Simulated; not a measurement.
## Run report: CH4BrFSi, molecular dynamics (part 1 of 2)

- system: CH4BrFSi
- method: RKS revPBE-d4/6-31G*

The geometry comes from this level: PBE0-D4/def2-TZVP. Figures and captions count atoms from 1; the log counts them from 0 in places.

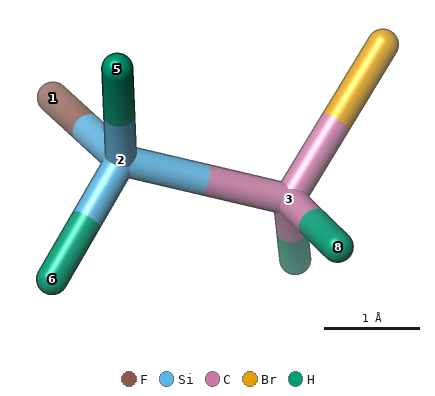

**Figure 1.** The starting structure (stick view, seen at a tilt; atoms are numbered from 1 in the order of the input). Bond lengths as drawn: Br–C 1.94 Å, C–H 1.09 Å, C–Si 1.87 Å, F–Si 1.60 Å and H–Si 1.48 to 1.49 Å.

### Input
```yaml
crystal:
  periodic: [false, false, false]
  atoms:
    - {symbol: F, position_ang: [-1.766494, 0.702765, -0.730246]}
    - {symbol: Si, position_ang: [-0.284708, 0.865901, -0.159106]}
    - {symbol: C, position_ang: [0.360173, -0.808877, 0.354463]}
    - {symbol: Br, position_ang: [0.516019, -1.968493, -1.198077]}
    - {symbol: H, position_ang: [0.571183, 1.450103, -1.214605]}
    - {symbol: H, position_ang: [-0.355187, 1.748110, 1.033375]}
    - {symbol: H, position_ang: [-0.302379, -1.310126, 1.059793]}
    - {symbol: H, position_ang: [1.353592, -0.736584, 0.798702]}
basis:
  gaussian: {orbitals: "6-31G*"}
hamiltonian: {xc: {name: revPBE}, dispersion: d4}
md: {timestep: 1 fs, n_steps: 30, ensemble: nve, temperature: 1000, initial_velocities: maxwell_boltzmann, seed: 152}
```

Launch command:
```bash
dft run in.yaml --threads 4 --pin off --events-out ev --progress --plain --max-ram 10444MiB
```

### Output
```
Functional definition: revPBE
  name "revPBE"
  cite "Zhang & Yang, Phys. Rev. Lett. 80, 890 (1998) doi:10.1103/PhysRevLett.80.890"
  cite "Perdew, Burke & Ernzerhof, Phys. Rev. Lett. 77, 3865 (1996) doi:10.1103/PhysRevLett.77.3865"
  parameter kappa = 1.245
  parameter beta = 0.06672455060314922
  exchange = pbe_x(kappa = kappa, mu = beta*pi^2/3)
  correlation = pbe_c(beta = beta)
1031 factors; their error is unknown
mean field evaluation 1: about -81721.9940 eV, gradient 4.9e1 eV
mean field evaluation 2: about -81713.0767 eV, gradient 7.8e1 eV
mean field evaluation 4: about -81726.8674 eV, gradient 3.0e0 eV
mean field evaluation 8: about -81726.8885 eV, gradient 3.3e-1 eV
mean field evaluation 16: about -81726.8252 eV, gradient 1.2e-4 eV
mean field -81726.82518998 eV, -3003.4054293001 hartree, gradient 3.3e-5 eV, S^2 0.000000; 0 other end points of the search recorded, 0 dependent functions left out
the calculation of the forces begins
reference -81726.82523121 eV, -3003.4054308151 hartree; 34, 34 occupied and 58, 58 virtual orbitals, 1031 factors
md step     0: t =     0.00 fs  T =  1000.0 K  F+E_penalty+E_count = -81727.32222158 eV  E_kin = 0.775560 eV  conserved = -81726.54666158 eV  (26 SCF iters)
these checks for a lower state are left out or cut short: starts, cluster_reference, orbital_swaps, neighbouring_geometries, increment
1031 factors; their error is unknown
mean field -81726.72028662 eV, -3003.4015741725 hartree, gradient 2.0e-5 eV, S^2 0.000000; 0 other end points of the search recorded, 0 dependent functions left out
the calculation of the forces begins
reference -81726.72032799 eV, -3003.4015756930 hartree; 34, 34 occupied and 58, 58 virtual orbitals, 1031 factors
md step     1: t =     1.00 fs  T =   875.9 K  F+E_penalty+E_count = -81727.21743599 eV  E_kin = 0.679342 eV  conserved = -81726.53809428 eV  (28 SCF iters, 5 dispersion substeps)
[... from here on the SCF iterations and repeated set-up lines of each step are left out, up to the last step ...]
md step     2: t =     2.00 fs  T =   655.5 K  F+E_penalty+E_count = -81727.03144678 eV  E_kin = 0.508348 eV  conserved = -81726.52309880 eV  (29 SCF iters, 5 dispersion substeps)
md step     3: t =     3.00 fs  T =   574.1 K  F+E_penalty+E_count = -81726.97094394 eV  E_kin = 0.445211 eV  conserved = -81726.52573333 eV  (27 SCF iters, 5 dispersion substeps)
md step     4: t =     4.00 fs  T =   616.2 K  F+E_penalty+E_count = -81727.01162012 eV  E_kin = 0.477933 eV  conserved = -81726.53368662 eV  (28 SCF iters, 5 dispersion substeps)
md step     5: t =     5.00 fs  T =   643.5 K  F+E_penalty+E_count = -81727.03384521 eV  E_kin = 0.499083 eV  conserved = -81726.53476216 eV  (28 SCF iters, 5 dispersion substeps)
md step     6: t =     6.00 fs  T =   605.9 K  F+E_penalty+E_count = -81727.00408212 eV  E_kin = 0.469899 eV  conserved = -81726.53418350 eV  (29 SCF iters, 5 dispersion substeps)
md step     7: t =     7.00 fs  T =   514.5 K  F+E_penalty+E_count = -81726.93098443 eV  E_kin = 0.399043 eV  conserved = -81726.53194142 eV  (30 SCF iters, 5 dispersion substeps)
md step     8: t =     8.00 fs  T =   433.2 K  F+E_penalty+E_count = -81726.86110583 eV  E_kin = 0.335971 eV  conserved = -81726.52513448 eV  (30 SCF iters, 5 dispersion substeps)
md step     9: t =     9.00 fs  T =   475.9 K  F+E_penalty+E_count = -81726.89397549 eV  E_kin = 0.369079 eV  conserved = -81726.52489633 eV  (29 SCF iters, 5 dispersion substeps)
md step    10: t =    10.00 fs  T =   629.3 K  F+E_penalty+E_count = -81727.02535162 eV  E_kin = 0.488047 eV  conserved = -81726.53730485 eV  (28 SCF iters, 5 dispersion substeps)
md step    11: t =    11.00 fs  T =   698.0 K  F+E_penalty+E_count = -81727.08432591 eV  E_kin = 0.541374 eV  conserved = -81726.54295218 eV  (29 SCF iters, 5 dispersion substeps)
md step    12: t =    12.00 fs  T =   601.1 K  F+E_penalty+E_count = -81726.99747302 eV  E_kin = 0.466204 eV  conserved = -81726.53126947 eV  (29 SCF iters, 5 dispersion substeps)
md step    13: t =    13.00 fs  T =   524.6 K  F+E_penalty+E_count = -81726.92924114 eV  E_kin = 0.406881 eV  conserved = -81726.52235976 eV  (30 SCF iters, 5 dispersion substeps)
md step    14: t =    14.00 fs  T =   601.5 K  F+E_penalty+E_count = -81726.99886737 eV  E_kin = 0.466469 eV  conserved = -81726.53239830 eV  (29 SCF iters, 5 dispersion substeps)
md step    15: t =    15.00 fs  T =   694.7 K  F+E_penalty+E_count = -81727.07729873 eV  E_kin = 0.538746 eV  conserved = -81726.53855298 eV  (30 SCF iters, 5 dispersion substeps)
md step    16: t =    16.00 fs  T =   678.6 K  F+E_penalty+E_count = -81727.06199042 eV  E_kin = 0.526325 eV  conserved = -81726.53566493 eV  (30 SCF iters, 5 dispersion substeps)
md step    17: t =    17.00 fs  T =   576.8 K  F+E_penalty+E_count = -81726.97980209 eV  E_kin = 0.447317 eV  conserved = -81726.53248528 eV  (30 SCF iters, 5 dispersion substeps)
md step    18: t =    18.00 fs  T =   449.5 K  F+E_penalty+E_count = -81726.87890677 eV  E_kin = 0.348598 eV  conserved = -81726.53030873 eV  (27 SCF iters, 5 dispersion substeps)
md step    19: t =    19.00 fs  T =   356.7 K  F+E_penalty+E_count = -81726.80239632 eV  E_kin = 0.276678 eV  conserved = -81726.52571788 eV  (29 SCF iters, 5 dispersion substeps)
md step    20: t =    20.00 fs  T =   381.6 K  F+E_penalty+E_count = -81726.82039853 eV  E_kin = 0.295982 eV  conserved = -81726.52441659 eV  (31 SCF iters, 5 dispersion substeps)
md step    21: t =    21.00 fs  T =   524.8 K  F+E_penalty+E_count = -81726.94213242 eV  E_kin = 0.407009 eV  conserved = -81726.53512363 eV  (29 SCF iters, 5 dispersion substeps)
md step    22: t =    22.00 fs  T =   612.3 K  F+E_penalty+E_count = -81727.01828209 eV  E_kin = 0.474906 eV  conserved = -81726.54337570 eV  (29 SCF iters, 5 dispersion substeps)
md step    23: t =    23.00 fs  T =   528.4 K  F+E_penalty+E_count = -81726.94319769 eV  E_kin = 0.409804 eV  conserved = -81726.53339323 eV  (30 SCF iters, 5 dispersion substeps)
md step    24: t =    24.00 fs  T =   429.2 K  F+E_penalty+E_count = -81726.85625592 eV  E_kin = 0.332862 eV  conserved = -81726.52339423 eV  (30 SCF iters, 5 dispersion substeps)
md step    25: t =    25.00 fs  T =   461.2 K  F+E_penalty+E_count = -81726.88953789 eV  E_kin = 0.357668 eV  conserved = -81726.53187018 eV  (31 SCF iters, 5 dispersion substeps)
md step    26: t =    26.00 fs  T =   519.9 K  F+E_penalty+E_count = -81726.93950207 eV  E_kin = 0.403216 eV  conserved = -81726.53628639 eV  (30 SCF iters, 5 dispersion substeps)
md step    27: t =    27.00 fs  T =   510.4 K  F+E_penalty+E_count = -81726.92921050 eV  E_kin = 0.395824 eV  conserved = -81726.53338639 eV  (30 SCF iters, 5 dispersion substeps)
md step    28: t =    28.00 fs  T =   457.7 K  F+E_penalty+E_count = -81726.88676627 eV  E_kin = 0.355010 eV  conserved = -81726.53175640 eV  (30 SCF iters, 5 dispersion substeps)
md step    29: t =    29.00 fs  T =   401.4 K  F+E_penalty+E_count = -81726.84110469 eV  E_kin = 0.311299 eV  conserved = -81726.52980548 eV  (29 SCF iters, 5 dispersion substeps)
these checks for a lower state are left out or cut short: starts, cluster_reference, orbital_swaps, neighbouring_geometries, increment
1031 factors; their error is unknown
mean field -81726.34302048 eV, -3003.3877098979 hartree, gradient 8.0e-6 eV, S^2 0.000000; 0 other end points of the search recorded, 0 dependent functions left out
the calculation of the forces begins
reference -81726.34306285 eV, -3003.3877114549 hartree; 34, 34 occupied and 58, 58 virtual orbitals, 1031 factors
1031 factors; their error is unknown
mean field evaluation 256: about -81726.3430 eV, gradient 4.9e-2 eV
mean field -81726.34302048 eV, -3003.3877098979 hartree, gradient 9.1e-6 eV, S^2 0.000000; 1 other end points of the search recorded, 0 dependent functions left out
the calculation of the forces begins
reference -81726.34306285 eV, -3003.3877114549 hartree; 34, 34 occupied and 58, 58 virtual orbitals, 1031 factors
md step    30: t =    30.00 fs  T =   392.2 K  F+E_penalty+E_count = -81726.83005975 eV  E_kin = 0.304162 eV  conserved = -81726.52589750 eV  (27 SCF iters, 5 dispersion substeps)
```

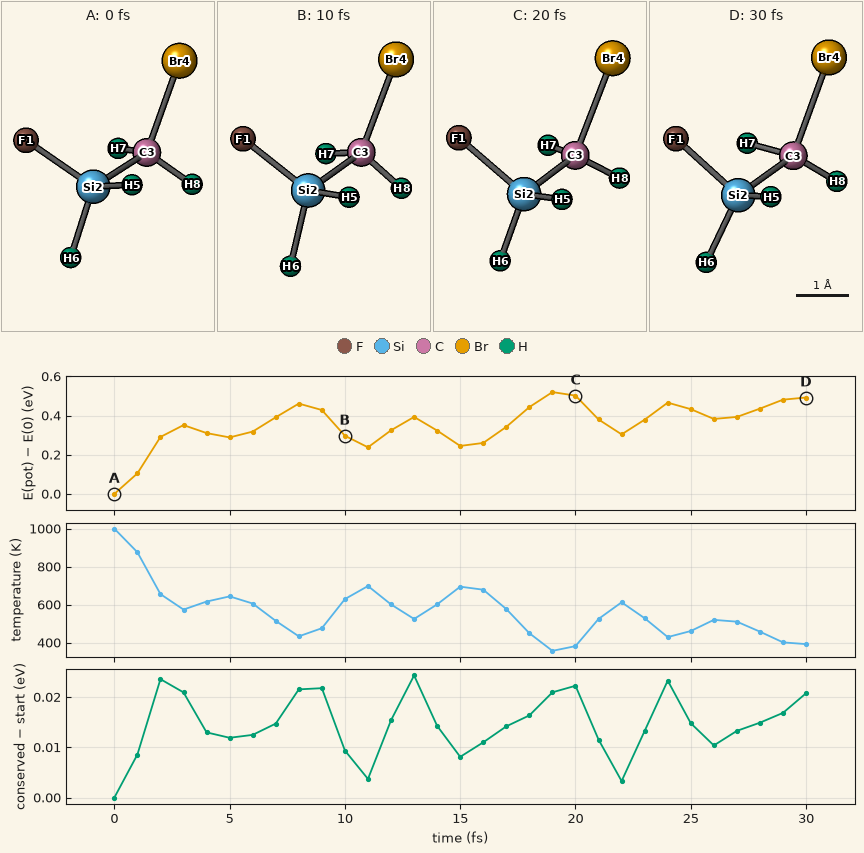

**Figure 2.** Frames of the molecular dynamics (ball-and-stick, seen at a tilt) above the curves, on which the letters mark them. The trajectory kept here has 31 frames over 30 fs. The temperature starts at 1000 K, ranges from 357 to 1000 K and averages 498 K over the second half. The potential energy ends 0.492 eV above its first value. The conserved quantity stays within 0.024 eV. After an unweighted best fit of the last frame on the first, the root-mean-square displacement is 0.17 Å.

```
Total energy: -81726.83010212 eV, -3003.4056098179 hartree
Atom 0 at    -1.749391     0.637788    -0.722884 Å, force    -0.024025     0.271167     0.012656 eV/Å
Atom 1 at    -0.294286     1.039030    -0.089820 Å, force    -0.603187    -0.985220    -0.447079 eV/Å
Atom 2 at     0.355105    -0.717910     0.356973 Å, force    -4.419748    -0.582854    -1.040833 eV/Å
Atom 3 at     0.525690    -2.033786    -1.225178 Å, force    -0.033636     0.858825     0.522731 eV/Å
Atom 4 at     0.469969     1.742789    -1.137292 Å, force     0.364349     0.272715    -0.109871 eV/Å
Atom 5 at    -0.571070     1.868868     1.134053 Å, force     0.294133    -0.082308     0.041857 eV/Å
Atom 6 at    -0.657217    -1.148757     0.882824 Å, force     2.673931     0.659590    -0.555132 eV/Å
Atom 7 at     1.263801    -0.818654     0.846839 Å, force     1.748183    -0.411914     1.575671 eV/Å
Dipole moment:     0.217021     0.307506     0.436436 e Å
```

### Trajectory as extended XYZ (Å, eV, eV/Å), 25 of the 31 frames kept, from step=0 to step=30
```
8
Properties=species:S:1:pos:R:3:forces:R:3 step=0 time_fs=0.0 energy=-81727.32222 temperature=1000.0
F    -1.7665    0.7028   -0.7302   -1.1049  -0.1288  -0.4188
Si   -0.2847    0.8659   -0.1591    0.4990   0.3247   0.1493
C     0.3602   -0.8089    0.3545    0.0722   0.0993   0.1882
Br    0.5160   -1.9685   -1.1981    0.0620  -0.4164  -0.5256
H     0.5712    1.4501   -1.2146    0.2636   0.1029  -0.1677
H    -0.3552    1.7481    1.0334    0.0771   0.1711   0.2900
H    -0.3024   -1.3101    1.0598   -0.2056  -0.1610   0.2789
H     1.3536   -0.7366    0.7987    0.3366   0.0082   0.2057
8
Properties=species:S:1:pos:R:3:forces:R:3 step=1 time_fs=1.0 energy=-81727.21744 temperature=875.9
F    -1.7634    0.6972   -0.7285   -1.2223  -0.0651  -0.4771
Si   -0.2871    0.8753   -0.1566    1.0815   0.0000  -0.5219
C     0.3513   -0.8159    0.3567    2.4437   1.5670  -0.7713
Br    0.5164   -1.9708   -1.1993    0.0417  -0.3917  -0.3872
H     0.6004    1.4800   -1.2147   -0.0758  -0.1023   0.1467
H    -0.3389    1.7339    1.0217   -0.0053   0.4722   0.6973
H    -0.3032   -1.2591    1.0329   -1.2695  -1.1805   1.5836
H     1.3902   -0.6916    0.8065   -0.9941  -0.2995  -0.2700
8
Properties=species:S:1:pos:R:3:forces:R:3 step=2 time_fs=2.0 energy=-81727.03145 temperature=655.5
F    -1.7608    0.6916   -0.7269   -1.2995   0.0014  -0.5168
Si   -0.2891    0.8847   -0.1543    1.5579  -0.2668  -1.0386
C     0.3444   -0.8217    0.3584    3.8771   2.5508  -1.4502
Br    0.5168   -1.9732   -1.2006    0.0215  -0.3606  -0.2478
H     0.6288    1.5089   -1.2134   -0.3704  -0.2735   0.3891
H    -0.3226    1.7241    1.0166   -0.0746   0.6919   1.0019
H    -0.3162   -1.2193    1.0212   -1.9110  -1.7382   2.3741
H     1.4174   -0.6495    0.8117   -1.8009  -0.6051  -0.5118
8
Properties=species:S:1:pos:R:3:forces:R:3 step=4 time_fs=4.0 energy=-81727.01162 temperature=616.2
F    -1.7578    0.6805   -0.7246   -1.3139   0.1443  -0.5399
Si   -0.2914    0.9031   -0.1509    2.0308  -0.4520  -1.1820
C     0.3398   -0.8270    0.3586    2.2595   2.2656   0.0029
Br    0.5176   -1.9781   -1.2033    0.0068  -0.2906  -0.0221
H     0.6730    1.5578   -1.1983   -0.7294  -0.4565   0.5887
H    -0.2927    1.7252    1.0363   -0.1719   0.6507   0.9500
H    -0.3919   -1.1873    1.0617   -0.0779  -0.8446   0.6878
H     1.4169   -0.5849    0.8070   -2.0040  -1.0170  -0.4855
8
Properties=species:S:1:pos:R:3:forces:R:3 step=5 time_fs=5.0 energy=-81727.03384 temperature=643.5
F    -1.7573    0.6751   -0.7238   -1.2493   0.2211  -0.5266
Si   -0.2916    0.9121   -0.1498    2.0189  -0.4017  -0.8227
C     0.3407   -0.8267    0.3582    0.5799   1.8261   0.8291
Br    0.5180   -1.9806   -1.2046    0.0097  -0.2432   0.0721
H     0.6852    1.5760   -1.1825   -0.7822  -0.4667   0.5542
H    -0.2801    1.7356    1.0605   -0.2098   0.4146   0.6063
H    -0.4371   -1.1866    1.0977    1.1057  -0.2792  -0.4568
H     1.3874   -0.5665    0.7972   -1.4728  -1.0710  -0.2555
8
Properties=species:S:1:pos:R:3:forces:R:3 step=6 time_fs=6.0 energy=-81727.00408 temperature=605.9
F    -1.7574    0.6697   -0.7234   -1.1406   0.2995  -0.4983
Si   -0.2910    0.9210   -0.1490    1.8599  -0.3401  -0.3121
C     0.3422   -0.8250    0.3585   -1.1132   1.4175   1.0515
Br    0.5185   -1.9831   -1.2060    0.0137  -0.1820   0.1642
H     0.6900    1.5897   -1.1614   -0.7497  -0.4235   0.4394
H    -0.2694    1.7499    1.0904   -0.2447   0.1294   0.1771
H    -0.4717   -1.1885    1.1294    1.8209   0.0664  -1.1834
H     1.3438   -0.5583    0.7850   -0.4463  -0.9672   0.1615
```

Time and hardware: the run behind this (8 atoms in its input) took 25 s on 4 threads of Arm Neoverse V2. The host was shared, and the program was a development build.
